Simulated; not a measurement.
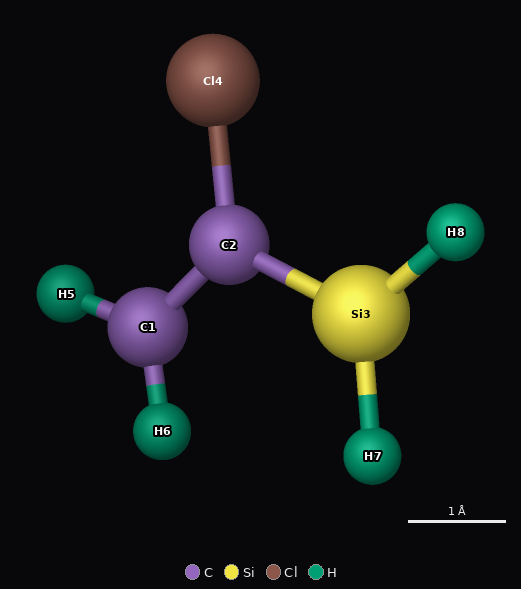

*The input geometry (ball-and-stick view, seen at a tilt; atoms are numbered from 1 in the order of the input).*

Single-point calculation, with input and output: C$_{2}$H$_{4}$ClSi (charge +1)

- system: C$_{2}$H$_{4}$ClSi, charge +1
- method: RKS PBE-D4/def2-TZVPP

The geometry is a minimum found at another level. The geometry comes from this level: PBE0-D4/def2-TZVP.

Input:
```yaml
crystal:
  periodic: [false, false, false]
  atoms:
    - {symbol: C, position_ang: [-0.161319, 1.300626, -0.276829]}
    - {symbol: C, position_ang: [-0.414601, -0.013978, -0.441786]}
    - {symbol: Si, position_ang: [0.485850, -1.156194, 0.611793]}
    - {symbol: Cl, position_ang: [-1.528009, -0.627022, -1.581625]}
    - {symbol: H, position_ang: [-0.662030, 2.059240, -0.872393]}
    - {symbol: H, position_ang: [0.556867, 1.642378, 0.462631]}
    - {symbol: H, position_ang: [1.438993, -0.594498, 1.584703]}
    - {symbol: H, position_ang: [0.284250, -2.610561, 0.513495]}
basis:
  gaussian: {orbitals: def2-TZVPP}
total_charge: 1
hamiltonian: {xc: pbe, dispersion: d4}
```

Command:
```bash
dft run in.yaml --threads 2 --pin off --events-out ev --progress --plain --max-ram 4352MiB
```

What the program printed:
```
Functional definition: PBE
  name "PBE"
  cite "Perdew, Burke & Ernzerhof, Phys. Rev. Lett. 77, 3865 (1996) doi:10.1103/PhysRevLett.77.3865"
  parent pbe
  parameter kappa = 0.804
  parameter beta = 0.06672455060314922
  exchange = pbe_x(kappa = kappa, mu = beta*pi^2/3)
  correlation = pbe_c(beta = beta)
1178 factors; their error is unknown
mean field evaluation 1: about -22498.0223 eV, gradient 9.4e1 eV
mean field evaluation 2: about -22323.8188 eV, gradient 2.0e2 eV
mean field evaluation 4: about -22515.8124 eV, gradient 3.6e1 eV
mean field evaluation 8: about -22519.3342 eV, gradient 4.3e-1 eV
mean field evaluation 16: about -22519.3026 eV, gradient 4.0e-4 eV
mean field -22519.30263918 eV, -827.5691078582 hartree, gradient 7.4e-5 eV, S^2 0.000000; 0 other end points of the search recorded, 0 dependent functions left out
reference -22519.30267966 eV, -827.5691093460 hartree; 23, 23 occupied and 179, 179 virtual orbitals, 1178 factors
Total energy: -22519.47778281 eV, -827.5755442680 hartree
```

Summary:

| quantity | value |
| --- | --- |
| outcome | converged |
| total energy | −22519.4778 eV |
| mean-field energy | −22519.3027 eV |
| dispersion energy | −0.1751 eV |
| SCF solution under orbital rotations | stable |
| hardware | 2 threads of Intel Xeon @ 2.50GHz, 11 GiB of memory available, shared host |
| wall time | 2.9 s (CPU time 5.4 s) |
| peak memory | 0.25 GiB |
